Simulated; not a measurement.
# O_Br (−1) in a 64-atom cell of KBr (Fm-3m), part 2 of 2

How does the lattice of KBr (Fm-3m) respond to O_Br at charge −1, and which states lie at the filling edge? The model is a cell of 64 host atoms with 1 Br taken out and 1 O put in.

Plane-wave PAW DFT, PBE; relaxation and single points of a defect supercell at fixed charge in a uniform background.

So far: Set-up; Relaxation, PBE.

### Step 3. Single point on the relaxed structure

Level of this step: plane-wave PAW DFT, PBE; single point of a charged defect supercell on the structure relaxed with PBE; PAW set soft_1.

This run also reports how far each state near the gap is spread.

Contents of qm1.point/input.yaml:

```yaml
crystal:
  checkpoint: "../qm1.relax_smeared.run"
  host: checkpoint
total_charge: -1
basis:
  ecutwfc: 420
  xc_grid: 2
hamiltonian:
  xc: pbe
  pseudopotentials: { kind: paw, paw: { folder: soft_1 } }
kpoints:
  mp_grid: { grid: [1, 1, 1] }
scf:
  occupations: { method: fermi_dirac, width: 0.01 }
  max_iter: 60
output:
  forces: true
  eigenvalues: true
  charged_corrections:
    epsilon: 2.5
    static_epsilon: 5.66
    defect_position: [0.25, 0.5, 0.5]
  eigenstates: { localisation: true }
  populations: true
  band_densities: [{ bands: [v1, v1] }, { bands: [c1, c1] }]
  write_density: true
  write_potential: true
  volumetric_format: npy
checkpoint:
  read: "../qm1.relax_smeared.run"
  write: "../qm1.point.run"
  compress: false
  write_wavefunctions: false
  write_every: 100000
```

Command:

```bash
$ dft run input.yaml --threads 4 --pin off --max-ram 7536MiB --backend cpu --events-out ev --progress --plain --runs-dir out
```

Numbers of over 12 decimals in the logs are rounded to 6 here.

Output:

```text
[...]
crystal.checkpoint: the structure is that of <dir>, a `relax` run, at its step 7: its result, under pbe at a charge of -1 e; 64 atoms read, 0 with a starting moment; crystal.structure_sha256 for this input is
[...]
Crystal: 64 atoms, lattice volume = 2407.021 Å³
Basis set: ecut = 420 eV, 47089 PW (Γ), exchange–correlation on 180×180×180 points (8 copies of the dense FFT grid, shifted against one another)
Bands: 320, of which v1, the nominal top of the filled ones, is band 256 counted from 1 (255 counted from 0)
Symmetry: 1 space group operations
[...]
k-points: 1
[...]
Stability of the state it starts from, as read at its close in the unpolarized treatment: not read negative (Ritz values of 1 − χ₀K, real part plus size of imaginary part, from 1.1 to 2.0, by its mixing steps under no symmetry)
[...]
SCF iter   1: F=—  HF=-136160.760358 eV  |F-HF|=—  |Δ(HF+E_count)|=         —  Δρ=8.47e-7  dr2=2.23e-8  ethr=1.37e-11  ⟨swp⟩=5.0  Hψ=788  notcnv=0
[...]
SCF iter   2: F=-136160.760358 eV  HF=-136160.760358 eV  |F-HF|=8.73e-9  |Δ(HF+E_count)|=   1.23e-8  Δρ=5.04e-7  dr2=9.23e-9  ethr=4.35e-12  ⟨swp⟩=6.0  Hψ=1541  notcnv=0
SCF 1 converged in 2 iterations: F = -136160.760358 eV  dr2 = 9.23e-9
[...]
SCF converged after 2 iterations
Free energy (F): -136160.760358 eV
[...]
Internal energy: -136160.760358 eV  (E = F + TS)
E sigma→0 (E₀):  -136160.760358 eV
Fermi energy:    4.072312 eV
[...]
--- Forces (eV/Å), atoms counted from 1 ---
  atom   1  K     -0.00023675     0.00009928    -0.00022051
  atom   2  K     -0.00020713    -0.00030226    -0.00042036
  [... 9 atoms left out ...]
  atom  12  K      0.00012657    -0.00040533    -0.00021735
  [... 3 atoms left out ...]
  atom  16  Br     0.00001535     0.00037869    -0.00040654
  [... 2 atoms left out ...]
  atom  19  K      0.00000986    -0.00008186    -0.00016132
  [... 5 atoms left out ...]
  atom  25  K     -0.00018476     0.00019521     0.00000275
  [... 1 atom left out ...]
  atom  27  K     -0.00002887    -0.00003281     0.00026693
  atom  28  K      0.00015843     0.00021244     0.00002503
  atom  29  Br     0.00039171     0.00002530    -0.00060366
  [... 1 atom left out ...]
  atom  31  O      0.00029500    -0.00000334    -0.00031079
  atom  32  Br    -0.00000199    -0.00043978    -0.00024005
  [... 24 atoms left out ...]
  atom  57  K      0.00047347     0.00003876    -0.00004300
  [... 7 atoms left out ...]
  max |Σ_I F_I| component: 1.92e-5 eV/Å
--- Charged-cell corrections in eV (Makov–Payne, q = -1.000 e, ε = 2.500 of the electrons, 5.660 with the ions) ---
[...]
E_corr1          = +0.609715  (monopole, q²α_M/2εL)
  F Makov-Payne    = n/a  (the rows are of the electrons' constant alone; dft place-levels tells what screens the charge)
[...]
--- Band table (eV) ---
[...]
--- Löwdin populations: 64 sites ---
  site symbol       q [e]
     0      K      8.2670
     1      K      8.2645
  [... 9 atoms left out ...]
    11      K      8.2558
  [... 3 atoms left out ...]
    15     Br      7.6874
  [... 2 atoms left out ...]
    18      K      8.2561
  [... 5 atoms left out ...]
    24      K      8.2560
  [... 1 atom left out ...]
    26      K      8.2557
    27      K      8.2560
    28     Br      7.6874
  [... 1 atom left out ...]
    30      O      7.3169
    31     Br      7.6874
  [... 24 atoms left out ...]
    56      K      8.2558
  [... 7 atoms left out ...]
  spilling = 0.003659 (of n_electrons = 512.000000)
--- Band densities, each state counted as filled ---
  window                                       electrons  max residual (eV)  cut levels
  bands: [v1, v1]                               2.000000             2.4e-9           1
  bands: [c1, c1]                               2.000000             3.0e-5           0
```

Wall time 12 s (4 threads of Arm Neoverse V2, shared host); peak memory 2.3 GiB; 46 s of CPU time.

States next to the filling edge at the first k-point, on the run's own zero (eigenstates.tsv). The participation number counts the atoms that a state is spread over, of 64; bands count from 0.

```tsv
spin	band	energy (eV)	occupation	participation	largest share on	share
both	250	0.838	2.00	2.5	Br23	0.62
both	251	0.838	2.00	2.5	Br63	0.62
both	252	0.838	2.00	2.5	Br15	0.62
both	253	3.156	2.00	1.3	O31	0.87
both	254	3.156	2.00	1.3	O31	0.87
both	255	3.156	2.00	1.3	O31	0.87
both	256	4.978	0.00	62.8	K1	0.02
both	257	6.375	0.00	36.9	K42	0.07
both	258	6.375	0.00	37.5	K26	0.07
both	259	6.375	0.00	36.4	K10	0.07
both	260	6.420	0.00	36.8	Br39	0.07
```

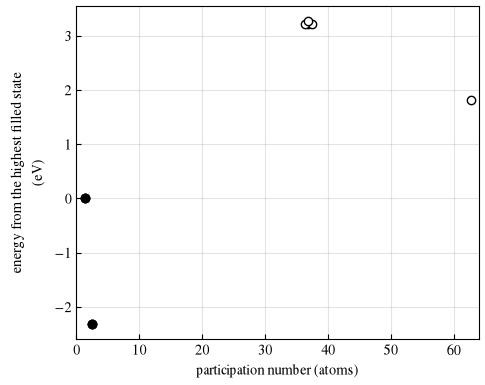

States next to the filling edge at the first k-point: energy against spread. Filled marks are occupied, open marks empty.

Under PBE at the zone centre alone, the highest filled state is spread over 1 of 64 atoms, and the lowest empty one, 1.82 eV above it, is spread over 63 of 64 atoms.

Löwdin populations of the atoms near the centre, and their excess over far atoms of the same element, which can also hold differences between inequivalent host sites (the log counts sites from 0):

```tsv
atom	distance from the centre (Å)	electrons	excess
O31	0.00	7.317	-
K27	2.73	8.256	-0.010
K12	2.73	8.256	-0.010
K57	2.73	8.256	-0.010
K25	2.73	8.256	-0.010
K28	2.73	8.256	-0.010
K19	2.74	8.256	-0.010
Br29	4.73	7.687	-0.002
```

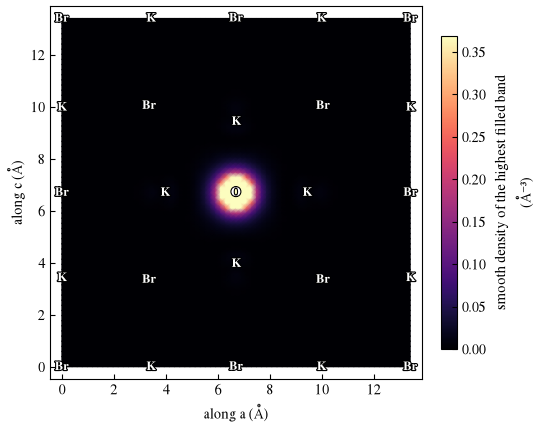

Smooth density of the highest filled band in the ac plane at fractional y = 0.500, through the centre, with atoms of K and Br and O within 0.45 Å of it.

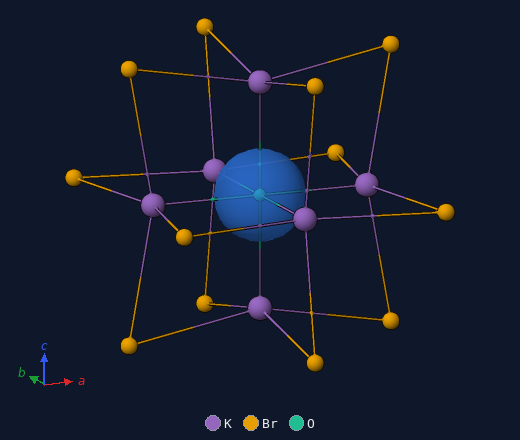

Surface of smooth density of the highest filled band = 0.062 Å⁻³, which holds about 70 % of the integral of its size. Atoms within 5.5 Å of the centre are drawn.

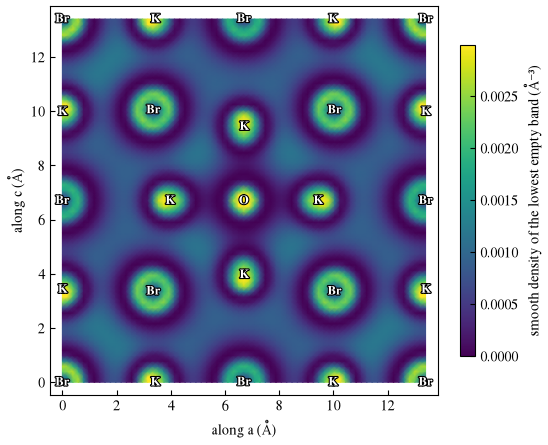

Smooth density of the lowest empty band in the ac plane at fractional y = 0.500, through the centre, with atoms of K and Br and O within 0.45 Å of it.

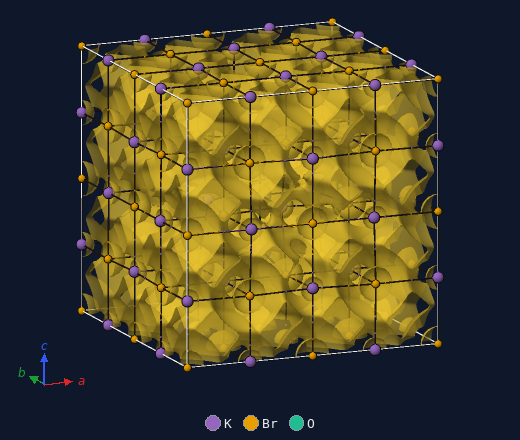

Surface of smooth density of the lowest empty band = 9.0e-4 Å⁻³, which holds about 70 % of the integral of its size.

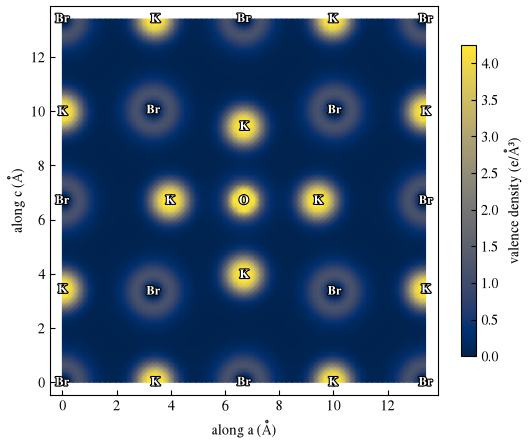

Valence density in the ac plane at fractional y = 0.500, through the centre, with atoms of K and Br and O within 0.45 Å of it. It is the smooth field of the valence electrons, not physical close to the nuclei.

From the caveats of place-levels on the PBE run of this state at the zone centre alone, each cut to its opening words:

- charge −1: how wide its charge is, is not read beside other atoms or cores, and a band state would take no correction
- charge −1: its only k-point is the zone centre, where a defect's energies can be off by tenths of an eV or more

### Step 4. Results

```json
{
  "charge": "−1",
  "total moment": "none, the run has no spin polarisation",
  "energy gained in the first finished relaxation of this state as set up": "1.83 eV, from the randomly displaced start",
  "largest displacement from the ideal sites": "0.62 Å",
  "neighbours of O31": "K 2.73, K 2.73, K 2.73, K 2.73, K 2.73, K 2.73 Å",
  "move of O31 off its site": "0.00 Å",
  "highest filled state at the first k-point": "spread over 1 of 64 atoms",
  "lowest empty state at the first k-point": "1.82 eV above it, spread over 63 of 64 atoms"
}
```

At charge −1 the cell relaxes by 1.83 eV from its start (a figure that depends in part on that start) in its first finished relaxation; after the last one (PBE) atoms stand up to 0.62 Å from the ideal sites; at the first k-point the highest filled state is spread over 1 of 64 atoms and the lowest empty one lies 1.82 eV above it. place-levels (PBE) holds charge −1 at 0 μB. The energy fell by 1.827 eV from the randomly displaced start; against the sites as typed, K27 ends farthest off, by 0.62 Å, once the mean shift is taken out. What this leaves open: sampling at the zone centre alone can move energies of charged and open-shell states by tenths of an eV or more in cells of this size; PBE makes the gap too small and tends to spread out bound carriers.

[Logs are printed without paths, hosts, clocks, repeated set-up lines and the standing remarks that a program may print on its own settings, such as how far it seeks lower states.]

[Hosts, paths, dates, database ids (printed as entryN), source tags and the programs' standing remarks are cut or masked in the printed files.]

[A defect's name tells the site on which it was built; relaxed atoms can leave that site.]

[For some hosts the program warned that the k-mesh of the response run may be too coarse for force constants and the static dielectric constant; such warnings are not shown here.]
